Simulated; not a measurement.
## C2H4OSi: single-point calculation

The run: single-point calculation of C2H4OSi, SMILES CC#[Si]O. Method and program: RKS PBE-D4/def2-TZVPP.

The geometry is a minimum found at another level. The geometry comes from this level: PBE0-D4/def2-TZVP.

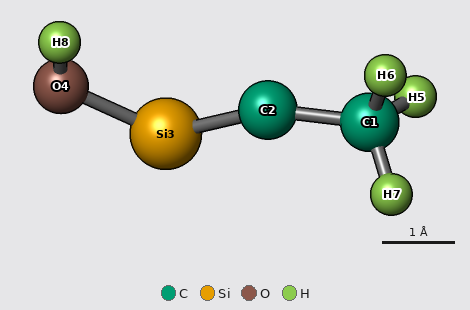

**Figure 1.** The structure (ball-and-stick view, seen at a tilt; atoms are numbered from 1 in the order of the input). Bond lengths as drawn: C–C 1.45 Å, C–H 1.10 Å, C–Si 1.68 Å, H–O 0.96 Å and O–Si 1.65 Å.

### Input
```yaml
crystal:
  periodic: [false, false, false]
  atoms:
    - {symbol: C, position_ang: [0.740197, 1.291162, -0.123880]}
    - {symbol: C, position_ang: [0.059528, 0.019597, -0.014553]}
    - {symbol: Si, position_ang: [0.029703, -1.660411, -0.087245]}
    - {symbol: O, position_ang: [-1.308312, -2.576352, 0.204726]}
    - {symbol: H, position_ang: [1.097614, 1.539068, -1.128971]}
    - {symbol: H, position_ang: [-0.041306, 2.035252, 0.109063]}
    - {symbol: H, position_ang: [1.535065, 1.454311, 0.611689]}
    - {symbol: H, position_ang: [-2.112489, -2.102627, 0.429190]}
basis:
  gaussian: {orbitals: def2-TZVPP}
hamiltonian: {xc: pbe, dispersion: d4}
```

Launched with:
```bash
dft run in.yaml --threads 2 --pin off --events-out ev --progress --plain --max-ram 4352MiB
```

### What the program printed
```
Functional definition: PBE
  name "PBE"
  cite "Perdew, Burke & Ernzerhof, Phys. Rev. Lett. 77, 3865 (1996) doi:10.1103/PhysRevLett.77.3865"
  parent pbe
  parameter kappa = 0.804
  parameter beta = 0.06672455060314922
  exchange = pbe_x(kappa = kappa, mu = beta*pi^2/3)
  correlation = pbe_c(beta = beta)
1035 factors; their error is unknown
mean field evaluation 1: about -12023.5898 eV, gradient 1.1e2 eV
mean field evaluation 2: about -11841.3192 eV, gradient 2.2e2 eV
mean field evaluation 4: about -12039.1008 eV, gradient 7.3e1 eV
mean field evaluation 8: about -12054.0617 eV, gradient 1.2e0 eV
mean field evaluation 16: about -12054.0365 eV, gradient 3.1e-4 eV
mean field -12054.03650520 eV, -442.9776710468 hartree, gradient 3.6e-5 eV, S^2 0.000000; 0 other end points of the search recorded, 0 dependent functions left out
reference -12054.03654466 eV, -442.9776724970 hartree; 19, 19 occupied and 172, 172 virtual orbitals, 1035 factors
Total energy: -12054.17710078 eV, -442.9828378390 hartree
```

### Summary

- outcome: converged
- total energy: −12054.1771 eV
- mean-field energy: −12054.0365 eV
- dispersion energy: −0.1406 eV
- SCF solution under orbital rotations: stable
- hardware: 2 threads of Arm Neoverse V2, 23 GiB of memory available, shared host
- wall time: 1.9 s (CPU time 3.5 s)
- peak memory: 0.19 GiB
